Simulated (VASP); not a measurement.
# Atomic motion in the optical modes of PdTe₂

Merenskyite (PdTe₂, space group P3̄m1, No. 164), with a = 4.097 Å and c = 5.222 Å. The arrows show how the atoms move in one of the vibrations at the zone centre; half a period later all arrows turn round. Modes computed with PBE in VASP, at the computed lattice constants.

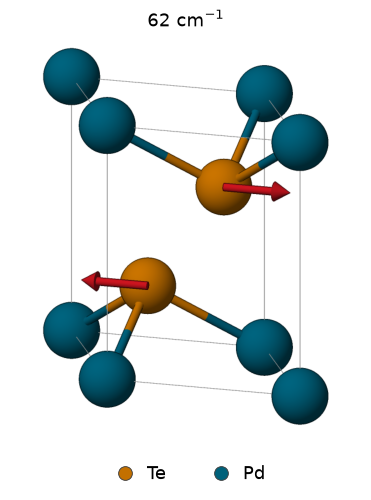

The mode at 62 cm⁻¹ is twofold, so the motion can also point elsewhere; in it the Pd atom stays at rest and the Te atoms move.

Measured cost: 3.9 min on 4 MPI ranks of Intel Xeon Platinum 8488C (Sapphire Rapids), shared host (VASP, DFPT phonons, PBE, Te2Pd, 3 atoms, k-mesh 10×10×8, cutoff 450 eV).
